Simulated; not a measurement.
**The hydrogen on a lattice site H_Se in ZnSe (F-43m) at charge −1**

Wanted: the geometry of H_Se at charge −1 in ZnSe (F-43m), and the states that it brings. We take a cell of 54 host atoms with 1 Se taken out and 1 H put in.

Main program and level: unnamed code; plane-wave PAW DFT, r2SCAN; relaxation and single points of a defect supercell at fixed charge in a uniform background.

**1. Set-up**

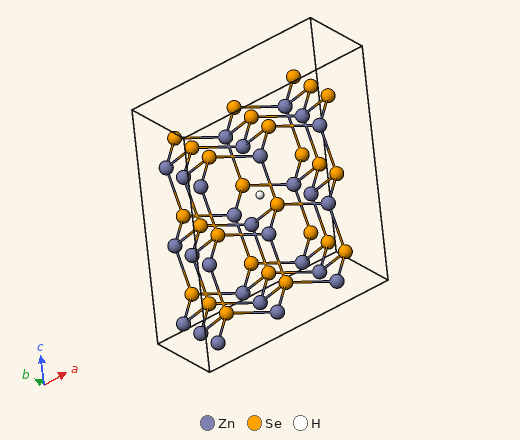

The cell as given, slightly off an axis (zinc blue, selenium orange, hydrogen white).

The cell holds 54 atoms: 27 Zn, 26 Se and 1 H. Its edges and angles: a = 12.017 Å, b = 12.017 Å, c = 12.017 Å, α = 60.0°, β = 60.0°, γ = 60.0°. It derives from ZnSe (space group F-43m). Nearest the centre at fractional (0.417, 0.417, 0.417): H28 at 0.00 Å, Zn45 at 2.45 Å, Zn33 at 2.45 Å, Zn29 at 2.45 Å, Zn27 at 2.45 Å, Se46 at 4.01 Å, Se34 at 4.01 Å, Se30 at 4.01 Å. The cell carries charge −1.

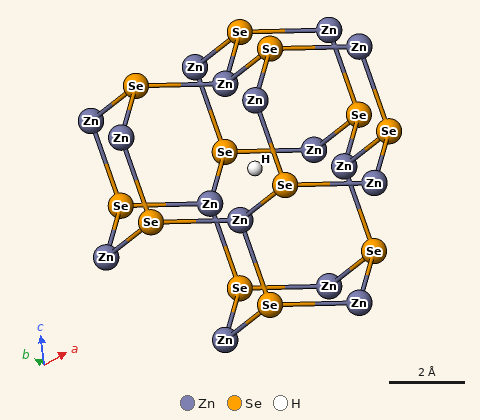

The atoms within 5 Å of the centre.

As a file:

```xyz
54
Lattice="0.0000 8.4973 8.4973 8.4973 0.0000 8.4973 8.4973 8.4973 0.0000" Properties=species:S:1:pos:R:3 pbc="T T T"
Zn    0.0000    0.0000    0.0000
Se    1.4162    1.4162    1.4162
Zn    2.8324    2.8324    0.0000
Se    4.2487    4.2487    1.4162
Zn    5.6649    5.6649    0.0000
Se    7.0811    7.0811    1.4162
Zn    2.8324    0.0000    2.8324
Se    4.2487    1.4162    4.2487
Zn    5.6649    2.8324    2.8324
Se    7.0811    4.2487    4.2487
Zn    8.4973    5.6649    2.8324
Se    9.9135    7.0811    4.2487
Zn    5.6649    0.0000    5.6649
Se    7.0811    1.4162    7.0811
Zn    8.4973    2.8324    5.6649
Se    9.9135    4.2487    7.0811
Zn   11.3298    5.6649    5.6649
Se   12.7460    7.0811    7.0811
Zn    0.0000    2.8324    2.8324
Se    1.4162    4.2487    4.2487
Zn    2.8324    5.6649    2.8324
Se    4.2487    7.0811    4.2487
Zn    5.6649    8.4973    2.8324
Se    7.0811    9.9135    4.2487
Zn    2.8324    2.8324    5.6649
Se    4.2487    4.2487    7.0811
Zn    5.6649    5.6649    5.6649
H     7.0811    7.0811    7.0811
Zn    8.4973    8.4973    5.6649
Se    9.9135    9.9135    7.0811
Zn    5.6649    2.8324    8.4973
Se    7.0811    4.2487    9.9135
Zn    8.4973    5.6649    8.4973
Se    9.9135    7.0811    9.9135
Zn   11.3298    8.4973    8.4973
Se   12.7460    9.9135    9.9135
Zn    0.0000    5.6649    5.6649
Se    1.4162    7.0811    7.0811
Zn    2.8324    8.4973    5.6649
Se    4.2487    9.9135    7.0811
Zn    5.6649   11.3298    5.6649
Se    7.0811   12.7460    7.0811
Zn    2.8324    5.6649    8.4973
Se    4.2487    7.0811    9.9135
Zn    5.6649    8.4973    8.4973
Se    7.0811    9.9135    9.9135
Zn    8.4973   11.3298    8.4973
Se    9.9135   12.7460    9.9135
Zn    5.6649    5.6649   11.3298
Se    7.0811    7.0811   12.7460
Zn    8.4973    8.4973   11.3298
Se    9.9135    9.9135   12.7460
Zn   11.3298   11.3298   11.3298
Se   12.7460   12.7460   12.7460
```

The host's dielectric constants go in as inputs: 7.48 for the electrons alone, 10.54 with the ions, computed on the host (DFPT, PBEsol, on the r2SCAN cell), and a cell off the functional's own equilibrium shifts the ionic part.

The cell's shortest repeat is 12.0 Å.

**2. Relaxing the atoms, r2SCAN**

Each atom starts 0.05 Å or so off its site in a random direction: a symmetric start keeps its symmetry, and would miss off-centre moves and Jahn–Teller distortions. Forces are taken at one point at (¼, ¼, ¼). The cell holds 1 electron more than the neutral one, with a uniform background that keeps it neutral on the whole.

qm1.relax/input.yaml reads:

```yaml
crystal:
  lattice:
    - [0.0, 2.8324425, 2.8324425]
    - [2.8324425, 0.0, 2.8324425]
    - [2.8324425, 2.8324425, 0.0]
  atoms:
    - { symbol: Zn, position: [0.0, 0.0, 0.0] }
    - { symbol: Se, position: [0.25, 0.25, 0.25] }
  supercell: [3, 3, 3]
  defects: [{ substitution: { at: 27, symbol: H } }]
total_charge: -1
basis:
  ecutwfc: 500
  xc_grid: 2
hamiltonian:
  xc: r2scan
  pseudopotentials: { kind: paw, paw: { folder: soft_1 } }
kpoints:
  mp_grid: { grid: [1, 1, 1], shift: [0.25, 0.25, 0.25] }
scf:
  occupations: { method: fixed }
  max_iter: 60
output:
  forces: true
  charged_corrections: { epsilon: 7.48, static_epsilon: 10.54 }
relax:
  f_tol: 0.02
  max_steps: 80
  random_displacement: { amplitude: 0.05, seed: 4155 }
checkpoint:
  write: "../qm1.relax.run"
  compress: false
  write_wavefunctions: true
  write_every: 100000
```

Command:

```sh
> dft run input.yaml --threads 32 --pin off --max-ram 56524MiB --backend cuda --events-out ev --progress --plain --runs-dir out --max-vram 78GiB
```

Numbers of over 12 decimals in the logs are rounded to 6 here.

The program printed:

```text
[... repeated set-up lines and file paths are left out, and long positions are rounded to six places ...]
Engine: dft, aarch64-unknown-linux-gnu
Pseudopotentials: kind: paw
Pseudopotential: Zn, paw, valence charge 12, recommended cutoff 500 eV (meta_gga), soft_1/Zn.paw
Pseudopotential: Se, paw, valence charge 16, recommended cutoff 500 eV (meta_gga), soft_1/Se.paw
Pseudopotential: H, paw, valence charge 1, recommended cutoff 500 eV (meta_gga), soft_1/H.paw
Functional definition: r2SCAN
  parameter k0 = 0.174
  parameter k1 = 0.065
  parameter a1 = 4.9479
  exchange = r2scan_x(k0 = k0, k1 = k1, a1 = a1)
  correlation = r2scan_c
[...]
Crystal: 54 atoms, lattice volume = 1227.092 Å³
Basis set: ecut = 500 eV, 30923 PW (Γ), exchange–correlation on 180×180×180 points (8 copies of the dense FFT grid, shifted against one another)
Bands: 446, of which v1, the nominal top of the filled ones, is band 371 counted from 1 (370 counted from 0)
Symmetry: 1 space group operations
k-points: 1
Non-local potential: Zn, projectors of the file, l = 0: 2, l = 1: 2, l = 2: 3, l = 3: 1
Non-local potential: Se, projectors of the file, l = 0: 2, l = 1: 2, l = 2: 3, l = 3: 1
Non-local potential: H, projectors of the file, l = 0: 2, l = 1: 1
PAW form: soft (Blöchl's): semilocal exchange-correlation on the pseudo side does not see the compensation charge
PAW frozen core: Zn, regenerated for the run's functional (the file was generated under x = pbe(κ = 0.804, μ = 0.219515), c = pbe(β = 0.066725))
PAW frozen core: Se, regenerated for the run's functional (the file was generated under x = pbe(κ = 0.804, μ = 0.219515), c = pbe(β = 0.066725))
PAW one-centre angular grid: Zn, 590 points (default); XC on 160 Gauss nodes
PAW one-centre angular grid: Se, 590 points (default); XC on 160 Gauss nodes
PAW one-centre angular grid: H, 302 points (default); XC on 160 Gauss nodes
Initial density: superposition of atomic densities (chi_scale 0.1, normalization cell), built separately for each of the 2 bonded fragments (scf.initial_density.interfragment_charge_transfer: auto; true builds it for the cell as a whole; [...]
Initial wavefunctions: pseudopotential atomic-orbital guess
[...]
Functional: x = r2scan, c = r2scan; τ floored in thin density (d = 2e-4 eV/Å³)
SCF iter   1: F=—  HF=-232278.727576 eV  |F-HF|=—  |Δ(HF+E_count)|=         —  Δρ=6.84e-2  dr2=3.70e1  dr2_τ=1.58e-1  ethr=3.10e-3  ⟨swp⟩=5.0  Hψ=1492  notcnv=0  defer=70
preconditioner: auto → Resta (q_TF=auto, 2.509 Å⁻¹)  ε∞=4.4  [insulator: Δε(μ)=0.645 eV  Ē_g=12.590 eV  n_scr=330 (ndim 8)  ℏωp=23.3 eV  f_vac=0.059  ε∞_Penn≈4.4]
SCF iter   2: F=—  HF=-232271.088865 eV  |F-HF|=—  |Δ(HF+E_count)|=    7.64e0  Δρ=2.00e-2  dr2=3.37e0  dr2_τ=6.11e-2  ethr=3.10e-3  ⟨swp⟩=3.0  Hψ=717  notcnv=0  defer=71
[...]
SCF iter  10: F=-232270.180073 eV  HF=-232270.180075 eV  |F-HF|=2.38e-6  |Δ(HF+E_count)|=   3.24e-6  Δρ=2.36e-5  dr2=3.65e-6  dr2_τ=5.68e-8  ethr=1.35e-9  ⟨swp⟩=4.0  Hψ=1563  notcnv=0
SCF 1 converged in 10 iterations: F = -232270.180073 eV  dr2 = 3.65e-6
  greatest PAW one-centre occupation: 1.000 electrons in one spin orbital (limit 2), on the Se atom at site 47 (counted from 0), in its partial waves of l = 2
relax step   1: F+E_penalty+E_count = -232270.18007293 eV  Δ(F+E_penalty+E_count) = +0.000e0 eV  max|allowed force component| = 5.912e-1 eV/Å  Δτ_max = 0.0000 Å  (10 SCF iters, dr2 threshold 1.00e-5 eV, accepted)
[... the SCF cycles and remarks between the steps are left out from here to the last step ...]
relax step   2: F+E_penalty+E_count = -232270.83615308 eV  Δ(F+E_penalty+E_count) = -6.561e-1 eV  max|allowed force component| = 5.690e-1 eV/Å  Δτ_max = 0.1946 Å  (8 SCF iters, dr2 threshold 2.18e-5 eV, accepted)
relax step   3: F+E_penalty+E_count = -232271.16729332 eV  Δ(F+E_penalty+E_count) = -3.311e-1 eV  max|allowed force component| = 8.078e-1 eV/Å  Δτ_max = 0.1953 Å  (7 SCF iters, dr2 threshold 2.02e-5 eV, accepted)
relax step   6: F+E_penalty+E_count = -232272.07786824 eV  Δ(F+E_penalty+E_count) = -3.566e-1 eV  max|allowed force component| = 4.749e-1 eV/Å  Δτ_max = 0.1947 Å  (7 SCF iters, dr2 threshold 9.91e-5 eV, accepted)
relax step   9: F+E_penalty+E_count = -232272.36378162 eV  Δ(F+E_penalty+E_count) = -6.957e-2 eV  max|allowed force component| = 1.842e-1 eV/Å  Δτ_max = 0.1782 Å  (6 SCF iters, dr2 threshold 1.19e-5 eV, accepted)
relax step  12: F+E_penalty+E_count = -232272.52830943 eV  Δ(F+E_penalty+E_count) = -1.087e-2 eV  max|allowed force component| = 1.277e-1 eV/Å  Δτ_max = 0.1697 Å  (6 SCF iters, dr2 threshold 2.56e-5 eV, accepted)
relax step  15: F+E_penalty+E_count = -232272.62157581 eV  Δ(F+E_penalty+E_count) = -3.396e-2 eV  max|allowed force component| = 1.220e-1 eV/Å  Δτ_max = 0.1976 Å  (7 SCF iters, dr2 threshold 1.66e-5 eV, accepted)
[...]
SCF 17 converged in 7 iterations: F = -232272.637342 eV  dr2 = 7.44e-7
[...]
relax step  18: F+E_penalty+E_count = -232272.63821181 eV  Δ(F+E_penalty+E_count) = -8.699e-4 eV  max|allowed force component| = 2.862e-2 eV/Å  Δτ_max = 0.0150 Å  (6 SCF iters, dr2 threshold 6.41e-7 eV, accepted)
[...]
SCF 20 converged in 2 iterations: F = -232272.638519 eV  dr2 = 4.03e-8
[...]
--- Relaxed structure (19 steps of the walk, 19 accepted, 0 SCFs on fresh bases) ---
  F+E_penalty+E_count = -232272.63851918 eV   max|allowed force component| = 1.003e-2 eV/Å
  atoms:
    - { symbol: Zn, position: [0.001224, 0.002171, -0.001215] }
    - { symbol: Se, position: [0.083812, 0.084766, 0.082781] }
    [... 23 atoms left out ...]
    - { symbol: Se, position: [0.411178, 0.412014, 0.102821] }
    - { symbol: Zn, position: [0.320137, 0.321095, 0.366903] }
    - { symbol: H, position: [0.338131, 0.338854, 0.486647] }
    - { symbol: Zn, position: [0.326754, 0.327705, 0.642146] }
    - { symbol: Se, position: [0.410821, 0.411622, 0.739753] }
    [... 1 atom left out ...]
    - { symbol: Se, position: [0.422007, 0.751239, 0.081467] }
    - { symbol: Zn, position: [0.403254, 0.609603, 0.331428] }
    - { symbol: Se, position: [0.422234, 0.752263, 0.413887] }
    [... 10 atoms left out ...]
    - { symbol: Zn, position: [0.609638, 0.402882, 0.331553] }
    - { symbol: Se, position: [0.751523, 0.423190, 0.413848] }
    [... 8 atoms left out ...]
```

It took 21 s on 1 × NVIDIA GB200 with 32 threads of Arm Neoverse V2, shared host; peak memory 2.2 GiB.

Relaxation path:

```tsv
step	energy less that of the first step (eV)	largest force component (eV/Å)
1	0.0000	0.5912
2	-0.6561	0.5690
3	-0.9872	0.8078
4	-1.2745	0.3729
5	-1.5412	0.6819
6	-1.8978	0.4749
7	-2.0667	0.2113
8	-2.1141	0.2448
9	-2.1837	0.1842
10	-2.2802	0.1732
11	-2.3374	0.1701
12	-2.3482	0.1277
13	-2.3700	0.1349
14	-2.4075	0.1318
15	-2.4415	0.1220
16	-2.4516	0.0889
17	-2.4573	0.0475
18	-2.4581	0.0286
19	-2.4584	0.0100
```

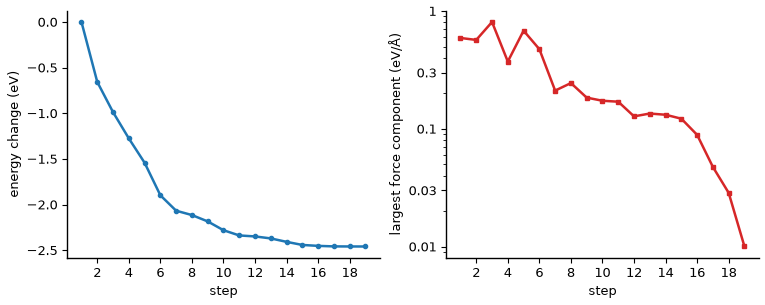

Energy and largest force along the relaxation.

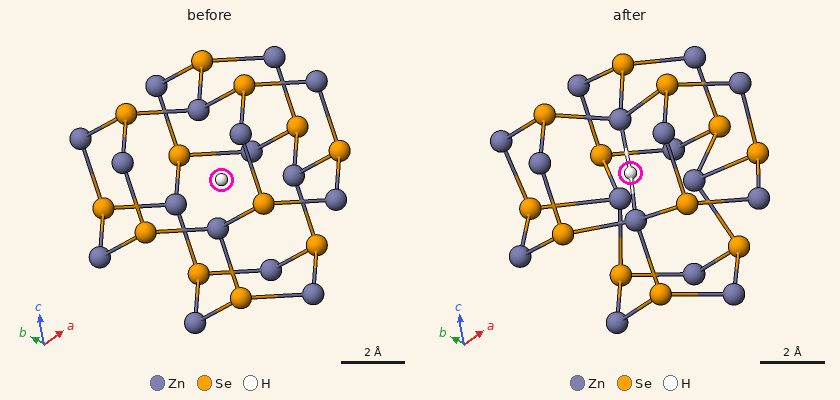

Before and after: the atoms that start within 5 Å of the centre. H28, which moves most, is ringed if it is among them.

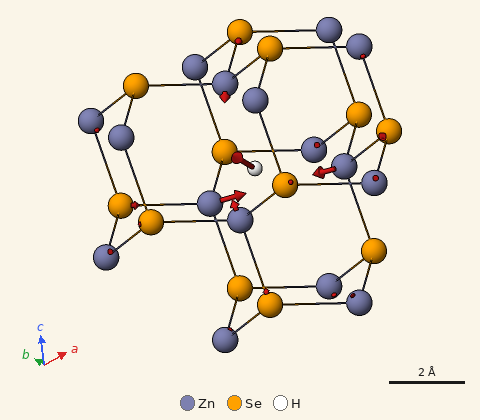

Displacements in the relaxation from the typed sites near the centre, scaled, the mean shift taken out; the longest in the cell stands for 1.33 Å.

The atoms that moved most (Å, from the sites as typed, ahead of the random displacement, the mean shift of all atoms taken out):

```tsv
atom	dx	dy	dz	length
H28	-0.069	-0.067	-1.328	1.332
Zn33	-0.503	0.584	0.109	0.778
Zn45	0.574	-0.494	0.107	0.765
Zn29	-0.258	-0.259	-0.103	0.380
Zn27	0.179	0.179	-0.216	0.333
Se40	0.150	-0.142	0.159	0.261
Se16	-0.139	0.147	0.160	0.258
Se30	-0.132	-0.131	-0.092	0.208
```

The largest force component ends at 0.0100 eV/Å, within the tolerance of 0.02 eV/Å. The energy fell by 2.46 eV, counted from the randomly displaced start.

Neighbours of H28 at the end:

```tsv
atom	distance (Å)
Zn27	1.681
Zn29	1.744
Zn33	3.114
Zn45	3.116
Se22	3.225
Se10	3.226
Se24	3.276
Se12	3.277
```

**3. Single point**

Defect states can disperse in a cell of this size, so the energy is taken again at a 2×2×2 shifted mesh, on the relaxed structure. This run also reports how far each state near the gap is spread.

The sampling is now a 2×2×2 shifted mesh.

qm1.point/input.yaml reads:

```yaml
crystal:
  checkpoint: "../qm1.relax.run"
  host: checkpoint
total_charge: -1
basis:
  ecutwfc: 500
  xc_grid: 2
hamiltonian:
  xc: r2scan
  pseudopotentials: { kind: paw, paw: { folder: soft_1 } }
kpoints:
  mp_grid: { grid: [2, 2, 2], shift: [0.5, 0.5, 0.5] }
scf:
  occupations: { method: fermi_dirac, width: 0.01 }
  max_iter: 60
output:
  forces: true
  eigenvalues: true
  charged_corrections:
    epsilon: 7.48
    static_epsilon: 10.54
    defect_position: [0.416667, 0.416667, 0.416667]
  eigenstates: { localisation: true }
  populations: true
  band_densities: [{ bands: [v1, v1] }, { bands: [c1, c1] }]
  write_density: true
  write_potential: true
  volumetric_format: npy
checkpoint:
  read: "../qm1.relax.run"
  write: "../qm1.point.run"
  compress: false
  write_wavefunctions: false
  write_every: 100000
```

The program printed:

```text
crystal.checkpoint: the structure is that of <dir>, a `relax` run, at its step 19: its result, under r2scan at a charge of -1 e; 54 atoms read, 0 with a starting moment; crystal.structure_sha256 for t [...]
[...]
Crystal: 54 atoms, lattice volume = 1227.092 Å³
Basis set: ecut = 500 eV, 30923 PW (Γ), exchange–correlation on 180×180×180 points (8 copies of the dense FFT grid, shifted against one another)
Bands: 446, of which v1, the nominal top of the filled ones, is band 371 counted from 1 (370 counted from 0)
[...]
SCF iter   2: F=—  HF=-232275.396904 eV  |F-HF|=—  |Δ(HF+E_count)|=   1.16e-2  Δρ=1.15e-3  dr2=2.47e-2  dr2_τ=1.62e-4  ethr=1.07e-5  ⟨swp⟩=3.2  Hψ=2290  notcnv=0
[...]
SCF iter   5: F=—  HF=-232275.391769 eV  |F-HF|=—  |Δ(HF+E_count)|=   1.61e-4  Δρ=1.35e-4  dr2=1.18e-4  dr2_τ=1.70e-6  ethr=5.47e-8  ⟨swp⟩=2.0  Hψ=3256  notcnv=0
SCF iter   6: F=—  HF=-232275.393600 eV  |F-HF|=—  |Δ(HF+E_count)|=   1.83e-3  Δρ=2.72e-5  dr2=8.66e-6  dr2_τ=8.84e-8  ethr=1.59e-8  ⟨swp⟩=2.0  Hψ=3268  notcnv=0
[...]
SCF 1 converged in 9 iterations: F = -232275.393605 eV  dr2 = 3.82e-8
[...]
SCF converged after 9 iterations
[...]
--- Löwdin populations: 54 sites ---
[...]
spilling = 0.006882 (of n_electrons = 742.000000)
--- Band densities, each state counted as filled ---
[...]
```

Wall time 6.8 s (1 × NVIDIA GB200 with 32 threads); peak memory 2.8 GiB.

Reading the cycles: dr2 is the Hartree energy of the density residual (eV), the measure of convergence; HF is the Harris–Foulkes estimate of the energy, which meets the free energy F at convergence.

Under r2SCAN at a 2×2×2 shifted mesh the largest force component on this structure is 0.18 eV/Å, so it isn't at rest in these settings.

States next to the filling edge at the first k-point, on the run's own zero (eigenstates.tsv). The participation number counts the atoms that a state is spread over, of 54; bands count from 0.

```tsv
spin	band	energy (eV)	occupation	participation	largest share on	share
both	365	5.398	2.00	30.6	Se16	0.07
both	366	5.524	2.00	33.6	Se44	0.07
both	367	5.531	2.00	33.8	Se16	0.07
both	368	5.861	2.00	36.5	Se50	0.05
both	369	5.874	2.00	37.4	Se50	0.04
both	370	6.598	2.00	11.0	Zn33	0.18
both	371	8.482	0.00	45.4	Zn27	0.05
both	372	8.875	0.00	22.2	Zn29	0.13
both	373	9.159	0.00	48.1	Zn25	0.04
both	374	9.360	0.00	32.4	Zn33	0.08
both	375	9.413	0.00	15.8	Zn45	0.16
```

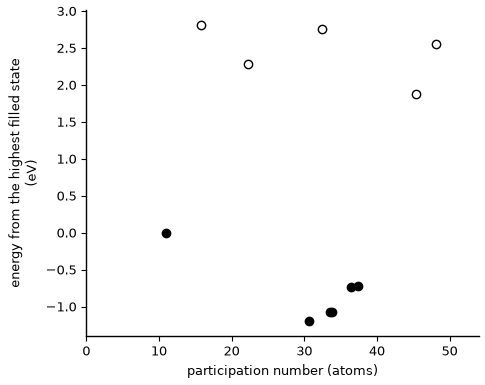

States next to the filling edge at the first k-point: energy against spread. Filled marks are occupied, open marks empty.

Under r2SCAN at the first k-point of a 2×2×2 shifted mesh, the highest filled state is spread over 11 of 54 atoms, and the lowest empty one, 1.88 eV above it, is spread over 45 of 54 atoms.

**4. Results**

- charge: −1
- total moment: none, the run has no spin polarisation
- energy gained in the first finished relaxation of this state as set up: 2.46 eV, from the randomly displaced start
- largest displacement from the ideal sites: 1.33 Å
- neighbours of H28: Zn 1.68, Zn 1.74, Zn 3.11, Zn 3.12, Se 3.22, Se 3.23, Se 3.28, Se 3.28 Å
- correction by place-levels, image charge and alignment (r2SCAN): 0.39 eV
- move of H28 off its site: 1.33 Å
- highest filled state at the first k-point: spread over 11 of 54 atoms
- lowest empty state at the first k-point: 1.88 eV above it, spread over 45 of 54 atoms

At charge −1 the cell relaxes by 2.46 eV from its start (a figure that depends in part on that start) in its first finished relaxation; after the last one (r2SCAN) atoms stand up to 1.33 Å from the ideal sites; at the first k-point the highest filled state is spread over 11 of 54 atoms and the lowest empty one lies 1.88 eV above it. place-levels (r2SCAN) holds charge −1 at 0 μB, and puts (0/−1) at 1.13 eV (no change of the lowest state) above the valence top, with a gap of 1.86 eV. The energy fell by 2.458 eV from the randomly displaced start; against the sites as typed, H28 ends farthest off, by 1.33 Å, once the mean shift is taken out. H28 ends 1.33 Å from where it was put, so the defect's name tells the start alone. Against a neutral run at the same places, place-levels reads the difference in charge as narrow (1.09 Å where it is widest against the cell, wide from 1.70 Å); the carrier so read can be that of either run. Limits: r2SCAN makes the gap too small and tends to spread out bound carriers; force components of up to 0.18 eV/Å remain in a run at the final settings.

[Logs are printed without paths, hosts, clocks, repeated set-up lines and the standing remarks that a program may print on its own settings, such as how far it seeks lower states.]

[Hosts, paths, dates, database ids (printed as entryN), source tags and the programs' standing remarks are cut or masked in the printed files.]

[A defect's name tells the site on which it was built; relaxed atoms can leave that site.]

[For some hosts the program warned that the k-mesh of the response run may be too coarse for force constants and the static dielectric constant; such warnings are not shown here.]
